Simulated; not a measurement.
# EuSe (Fm-3m): vibrational entropy S against temperature, fitted and tested on a withheld row

System: EuSe (Fm-3m), 1 Eu and 1 Se in the cell. Cell as run: a = 4.317, b = 4.317, c = 4.317 Å, angles 60.0, 60.0, 60.0°, 2 atoms. From the study “Lattice dynamics of EuSe (Fm-3m)”.

Method: DFT PBEsol+U, scalar-relativistic, plane waves, PAW. Settings shared by all rows: cutoff 420 eV, 8×8×8 k-mesh, 4×4×4 q-mesh, Gaussian occupations, smearing width 0.02 eV, collinear spin, U eff Eu: 6.0 eV, Hubbard terms Eu f U_eff 6 eV, starting moments 7.56 0 μB. The run is spin-polarised, with a total moment of 7.00 μB a cell (absolute 7.14). The program's warnings: magnetic order settling ended and stability check not made. Without the field, the optical modes at Γ form one degenerate level at 124 cm⁻¹. With the macroscopic field of the longitudinal modes the top of the zone-centre spectrum lies at 175 cm⁻¹, against 124 cm⁻¹ without it. Spin-orbit coupling is left out, which can matter for the heavy elements here. These are harmonic frequencies at zero temperature: anharmonic shifts, linewidths and thermal expansion are left out.

Harmonic thermodynamic functions per atom, from the density of states. Interpolated from a 4×4×4 q mesh.

Results; the value marked ? is withheld:

```csv
temperature (K),vibrational entropy S (J/mol-atom/K)
0,0.00
50,6.72
100,18.37
200,33.84
300,43.60
400,50.64
500,56.15
600,60.66
700,?
800,67.81
900,70.74
1000,73.36
```

Fit the rows given and predict the vibrational entropy S at temperature = 700 K.

**Law.** At high temperature the harmonic entropy is S = 3R [ln(T/θ₀) + 1] + b/T², with kθ₀ the geometric mean of ħω, so S − 3R ln T is a straight line in 1/T² (3R = 24.943 J/(mol K), T in K). Only rows from 300 K up are used. In symbols, S − 3R ln T = c0 + c1 (10⁴/T²), with vibrational entropy S in J/mol-atom/K.

**Fit.** Least squares on 7 rows: the means are 0.0399084 for 10⁴/T² and -98.8641 for S − 3R ln T; the sums about the means are Sxx = 0.00797109 and Sxy = 0.0212612. So c1 = Sxy/Sxx = 2.6673 and c0 = -98.8641 − c1 × 0.0399084 = -98.9705.

```csv
temperature (K),10⁴/T²,S − 3R ln T,computed,fit,computed − fit
300,0.11111,-98.6717,43.60,43.598,0.002
400,0.0625,-98.8075,50.64,50.644,-0.004
500,0.04,-98.8635,56.15,56.150,0.000
600,0.027778,-98.9012,60.66,60.665,-0.005
800,0.015625,-98.9269,67.81,67.808,0.002
900,0.012346,-98.9349,70.74,70.737,0.003
1000,0.01,-98.9429,73.36,73.359,0.001
```

The intercept is 3R (1 − ln θ₀), so θ₀ = exp(1 − c0/3R) = 144 K, or 99.9 cm⁻¹.

**Prediction.** At temperature = 700 K, 10⁴/T² = 0.020408, the fit gives S − 3R ln T = -98.9161, so the law predicts 64.490 J/mol-atom/K. The computed value is 64.49 J/mol-atom/K, within one unit of its last digit of the prediction. The row lies between fitted rows, so this is an interpolation.

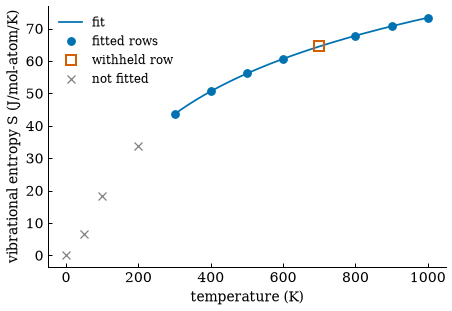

The rows, the fitted law and the withheld row.

The run (DFPT phonons, PBEsol+U, spin-polarised, EuSe, 2 atoms, k-mesh 8×8×8, cutoff 420 eV, q-mesh 4×4×4) took 6.1 min on 4 threads of Arm Neoverse V2, shared host.

[Logs are printed without paths, hosts, clocks, repeated set-up lines and the standing remarks that a program may print on its own settings, such as how far it seeks lower states.]

[Hosts, paths, dates, database ids (printed as entryN), source tags and the programs' standing remarks are cut or masked in the printed files.]
